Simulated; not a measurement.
# NiO (Fm-3m): cost and accuracy of phonon frequencies, part 3 of 3

Which level is worth its cost for the vibrations of NiO (Fm-3m)?

DFT PBEsol, scalar-relativistic, plane waves, PAW; PAW set soft_1 (the session's first sound run).

So far, highest optical mode at the zone centre (no LO-TO term) (cm⁻¹): step 10 (phonons at this level, level PBEsol, PAW; PAW set soft 1 (run 2)) 431; step 12 (phonons at this level, level PBEsol+U, PAW; PAW set soft 1, U eff Ni: 6.2 eV) 529.

## 14. Phonons at this level, level LDA, PAW; PAW set soft 1

Level of this step: DFT LDA, scalar-relativistic, plane waves, PAW; PAW set soft_1.

Phonons at this level's own cell.

input.yaml reads:

```yaml
crystal:
  lattice:
    - [2.0405426406, 0.0, -2.0405426406]
    - [2.0405426406, -2.0405426406, 0.0]
    - [-2.0033680722, -2.0033680722, -4.0439107127]
  atoms:
    - { symbol: Ni, position: [0.0, 0.5, 0.5], spin: -1.25 }
    - { symbol: Ni, position: [0.0, 0.0, 0.0], spin: 1.25 }
    - { symbol: O, position: [0.5, 0.25, 0.75] }
    - { symbol: O, position: [0.5, 0.75, 0.25] }
kpoints:
  mp_grid: { grid: [12, 12, 12] }
hamiltonian:
  xc: lda
  pseudopotentials: { kind: paw, paw: { folder: soft_1 }, xc_functional: pbe }
scf:
  occupations: { method: gaussian, width: 0.02 }
output:
  eigenvalues: true
  populations: true
magnetization:
  spin_polarized: true
phonons:
  method: dfpt
  dielectric: true
  rigid_motions: translations
```

The run is started by

```bash
$ dft run input.yaml --threads 4 --pin off --max-ram 16384MiB --backend cpu --events-out ev --progress --plain --runs-dir out
```

Numbers of over 12 decimals in the logs are rounded to 6 here.

Output:

```text
[...]
Crystal: 4 atoms, lattice volume = 33.521 Å³
Basis set: ecut = 420 eV, 663 PW (Γ), exchange–correlation on 72×72×72 points (8 copies of the dense FFT grid, shifted against one another)
Bands: 31, of which v1, the nominal top of the filled ones, is band 24 counted from 1 (23 counted from 0)
Symmetry: 12 space group operations
[...]
k-points: 189 of 1728
[...]
ω (cm⁻¹)  modes    IR ((D/Å)²/amu)
[...]
343.86      1            25.9545
        387.56      1            16.1146
        416.77      1            17.1884
        427.31      1             0.0000
--- Löwdin populations: 4 sites ---
  site symbol       q [e]    m [muB]
     0     Ni     17.0452    -1.0962
     1     Ni     17.0452     1.0962
     2      O      6.8374     0.0000
     3      O      6.8374     0.0000
  spilling = 0.004892 (of n_electrons = 48.000000)
[key lines of the parts left out:]
SCF converged after 4 iterations
Magnetization: 0.0000 μB (24.0000 up, 24.0000 down)
Free energy (F): -12654.583464 eV
Fermi energy:    15.526955 eV
```

It took 8 min on 4 threads of Arm Neoverse V1, shared host; peak memory 9.5 GiB; 31 min of CPU time.

The highest optical mode at the zone centre (no LO-TO term) is 427.3 cm⁻¹, -4.1 cm⁻¹ against the base run, at a volume -4.2 % from the base. Acoustic zeros apart, the lowest mode solved is real, 193 cm⁻¹.

The log warns of the k mesh: “the force constants stand on the 12×12×12 k-mesh, whose period is 12.94 times the interband length at k = (0.0833, 0.2500, -0.1667) (spin ↑), direct gap 1.075 eV, under 14: take them and everything formed from them as unconverged”.

## 15. Relaxation at the next level, level PBE, PAW; PAW set soft 1

PBE is the common GGA; it tends to give cells a little large. The cell is relaxed at this level first, starting from the base cell; the level goes from PBEsol, PAW; PAW set soft_1 to PBE, PAW; PAW set soft_1.

This step: DFT PBE, scalar-relativistic, plane waves, PAW; PAW set soft_1.

input.yaml reads:

```yaml
crystal:
  lattice:
    - [2.0673069892, 0.0, -2.0673069892]
    - [2.0673069892, -2.0673069892, 0.0]
    - [-2.0394028253, -2.0394028253, -4.1067098145]
  atoms:
    - { symbol: Ni, position: [0.0, 0.5, 0.5], spin: -1.42 }
    - { symbol: Ni, position: [0.0, 0.0, 0.0], spin: 1.42 }
    - { symbol: O, position: [0.5, 0.25, 0.75] }
    - { symbol: O, position: [0.5, 0.75, 0.25] }
kpoints:
  mp_grid: { grid: [12, 12, 12] }
hamiltonian:
  xc: pbe
  pseudopotentials: { kind: paw, paw: { folder: soft_1 } }
scf:
  occupations: { method: gaussian, width: 0.02 }
output:
  forces: true
  stress: true
  eigenvalues: true
  populations: true
  write_density: true
  write_potential: true
  elf: true
  volumetric_format: npy
magnetization:
  spin_polarized: true
relax:
  adjacent_minimum: "off"
  f_tol: 0.001
  max_steps: 60
  cell: { stress_tol: 0.01 }
```

Output:

```text
[...]
Crystal: 4 atoms, lattice volume = 34.983 Å³
Basis set: ecut = 420 eV, 675 PW (Γ), exchange–correlation on 40×40×72 points (8 copies of the dense FFT grid, shifted against one another)
Bands: 31, of which v1, the nominal top of the filled ones, is band 24 counted from 1 (23 counted from 0)
Symmetry: 12 space group operations
[...]
- { symbol: Ni, position: [0.0, 0.0, 0.0] }
    - { symbol: O, position: [0.500000, 0.250000, 0.750000] }
    - { symbol: O, position: [0.500000, 0.75, 0.250000] }
--- Löwdin populations: 4 sites ---
  site symbol       q [e]    m [muB]
     0     Ni     16.9720    -1.3339
     1     Ni     16.9720     1.3339
     2      O      6.9159     0.0000
     3      O      6.9159     0.0000
  spilling = 0.004674 (of n_electrons = 48.000000)
[key lines of the parts left out:]
SCF converged after 7 iterations
Magnetization: 0.0000 μB (24.0000 up, 24.0000 down)
Free energy (F): -12811.885210 eV
Fermi energy:    13.973907 eV
P = ⅓ Tr σ = 0.0008 GPa (0.008 kbar)
```

Run time: 43 s. Hardware: 4 threads; peak memory 0.58 GiB.

Step by step:

```csv
step,energy less that of the first step (eV),largest force component (eV/Å),pressure (GPa),volume (Å³)
1,0.0000,0.0000,11.36,34.98
2,-0.0425,0.0000,5.67,35.84
3,-0.0564,0.0000,0.42,36.74
4,-0.0563,0.0000,0.02,36.81
5,-0.0563,0.0000,0.00,36.81
6*,-0.0635,0.0000,0.27,36.81
7,-0.0634,0.0000,0.01,36.86
8,-0.0634,0.0000,0.00,36.86
9*,-0.0636,0.0000,0.00,36.86
```

Relaxation steps marked * repeat the geometry before them on a plane-wave basis chosen anew for their cell, so energy and pressure can jump there.

The run keeps the 12 symmetry operations that it works with, so distortions that break them were not tested.

```
conventional cell, symmetrised  before  after  change
                         a (Å)   2.924  2.972  +1.6 %
                         b (Å)   2.924  2.972  +1.6 %
                         c (Å)   7.089  7.231  +2.0 %
              volume (Å³/atom)    8.75   9.22  +5.4 %
```

Final coordinates:

```xyz
4
Lattice="2.1012 0.0000 -2.1012 2.1012 -2.1012 0.0000 -2.0828 -2.0828 -4.1840" Properties=species:S:1:pos:R:3 pbc="T T T"
Ni    0.0092   -2.0920   -2.0920
Ni    0.0000    0.0000    0.0000
O     0.0138   -2.0874   -4.1886
O     2.1058   -2.0966   -2.0966
```

The volume is 9.22 Å³/atom, +5.4 % against the base level.

The cell grew by 5.4 % in volume.

## 16. Phonons at this level, level PBE, PAW; PAW set soft 1

Phonons at this level's own cell.

input.yaml, the sections that differ from step 15:

```yaml
crystal:
  lattice:
    - [2.1012148356, 0.0, -2.1012148356]
    - [2.1012148356, -2.1012148356, 0.0]
    - [-2.0827957128, -2.0827957128, -4.1840105484]
  atoms:
    - { symbol: Ni, position: [0.0, 0.5, 0.5], spin: -1.51 }
    - { symbol: Ni, position: [0.0, 0.0, 0.0], spin: 1.51 }
    - { symbol: O, position: [0.5, 0.25, 0.75] }
    - { symbol: O, position: [0.5, 0.75, 0.25] }
output:
  eigenvalues: true
  populations: true
phonons:
  method: dfpt
  dielectric: true
  rigid_motions: translations
# kpoints, hamiltonian, scf, magnetization: as in step 15
# relax: removed
```

Output:

```text
[...]
Crystal: 4 atoms, lattice volume = 36.864 Å³
Basis set: ecut = 420 eV, 707 PW (Γ), exchange–correlation on 72×72×72 points (8 copies of the dense FFT grid, shifted against one another)
Bands: 31, of which v1, the nominal top of the filled ones, is band 24 counted from 1 (23 counted from 0)
Symmetry: 12 space group operations
[...]
k-points: 189 of 1728
[...]
ω (cm⁻¹)  modes    IR ((D/Å)²/amu)
[...]
313.57      1            22.5374
        341.17      1            18.7489
        422.71      1            19.9387
        425.76      1             0.0000
--- Löwdin populations: 4 sites ---
  site symbol       q [e]    m [muB]
     0     Ni     16.9720    -1.3339
     1     Ni     16.9720     1.3339
     2      O      6.9159    -0.0000
     3      O      6.9159    -0.0000
  spilling = 0.004674 (of n_electrons = 48.000000)
[key lines of the parts left out:]
SCF converged after 4 iterations
Magnetization: 0.0000 μB (24.0000 up, 24.0000 down)
Free energy (F): -12811.885210 eV
Fermi energy:    13.973904 eV
```

Run time: 8.6 min. Hardware: 4 threads; peak memory 5 GiB; 34 min of CPU time.

Without the LO-TO term. Patterns of degenerate modes are one choice out of their space. Modes at Γ, with each element's share of the kinetic energy:

```csv
mode,frequency (cm⁻¹),Ni %,O %
1,0.0,79,21
2,0.0,79,21
3,0.0,79,21
4,180.4,100,0
5,180.4,100,0
6,263.1,0,100
7,263.1,0,100
8,276.8,100,0
9,300.4,21,79
10,341.2,21,79
11,341.2,21,79
12,425.8,0,100
```

The highest optical mode at the zone centre (no LO-TO term) is 425.8 cm⁻¹, -5.7 cm⁻¹ against the base run, at a volume +5.4 % from the base. Acoustic zeros apart, the lowest mode solved is real, 180 cm⁻¹.

## 17. Side by side

Times are for 4 threads of Arm Neoverse V1, shared host. The runs compared:

```csv
no.,level,highest optical mode at the zone centre (no LO-TO term) (cm⁻¹),volume per atom (Å³),lowest optical zone-centre mode (cm⁻¹),time,memory (GiB)
1,"PBEsol, PAW; PAW set soft_1",431.4,8.746,190.7,6.4 min,5.3
2,"PBEsol+U, PAW; PAW set soft_1",529.4,9.173,201.0,6.9 min,3.5
3,"LDA, PAW; PAW set soft_1",427.3,8.380,193.4,8 min,9.5
4,"PBE, PAW; PAW set soft_1",425.8,9.216,180.4,8.6 min,5.0
```

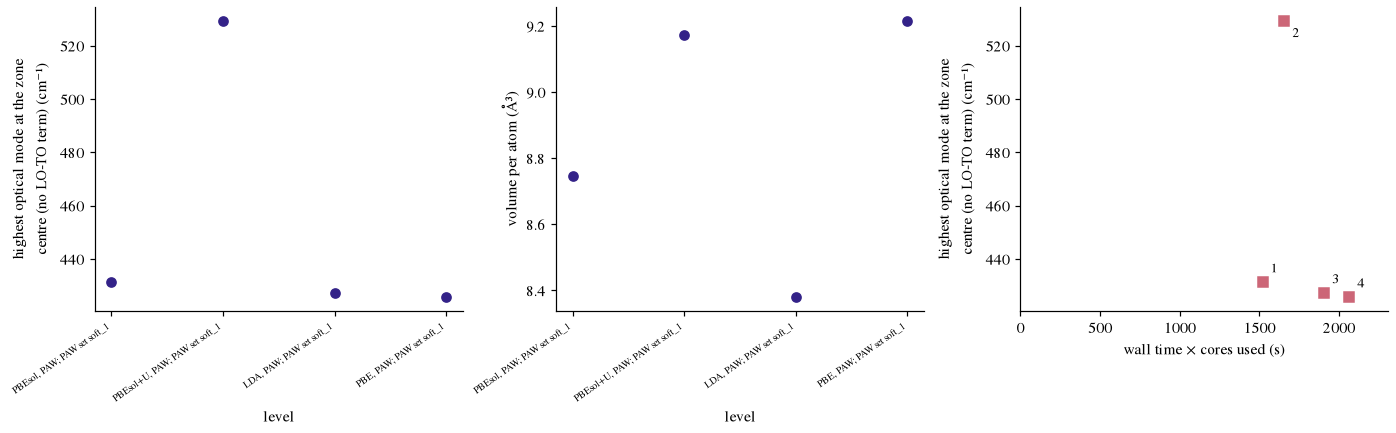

The series as plots; the last panel sets the first result against cost, with the runs numbered as in the table.

## 18. What came out

```
highest optical mode at the zone centre (no LO-TO term), PBEsol, PAW; PAW set soft_1   : 431 cm⁻¹
highest optical mode at the zone centre (no LO-TO term), PBEsol+U, PAW; PAW set soft_1 : 529 cm⁻¹
highest optical mode at the zone centre (no LO-TO term), LDA, PAW; PAW set soft_1      : 427 cm⁻¹
highest optical mode at the zone centre (no LO-TO term), PBE, PAW; PAW set soft_1      : 426 cm⁻¹
```

In words: Across the rungs the highest optical mode at the zone centre (no LO-TO term) spans 426 cm⁻¹ (PBE, PAW; PAW set soft_1) to 529 cm⁻¹ (PBEsol+U, PAW; PAW set soft_1), a spread of 24.0 % of the base value, while the cell spans 8.38 (LDA, PAW; PAW set soft_1) to 9.22 Å³/atom (PBE, PAW; PAW set soft_1). The phonon runs cost from 25 min (PBEsol, PAW; PAW set soft_1) to 34 min (PBE, PAW; PAW set soft_1) of CPU time. The lowest optical mode at Γ spans 180 cm⁻¹ (PBE, PAW; PAW set soft_1) to 201 cm⁻¹ (PBEsol+U, PAW; PAW set soft_1). With the field response the log warns that the k mesh is coarse for the force constants too, so the frequencies may not be converged. The magnetic order is imposed (antiferromagnetic, q = (0.5, 0.5, 0.5), in the reciprocal basis of the primitive cell) and the runs use its cell of 4 atoms, a multiple of the chemical cell, so that Γ here also holds zone-boundary modes of the chemical cell; it can lower the symmetry of the database entry. The magnetic state is the one that the run reached from its starting moments; a lower one was not ruled out. The PAW files were made for PBE and serve the other functionals too. These are harmonic frequencies at zero temperature: anharmonic shifts, linewidths and thermal expansion are left out.

[Logs are printed without paths, hosts, clocks, repeated set-up lines and the standing remarks that a program may print on its own settings, such as how far it seeks lower states.]

[Hosts, paths, dates, database ids (printed as entryN), source tags and the programs' standing remarks are cut or masked in the printed files.]
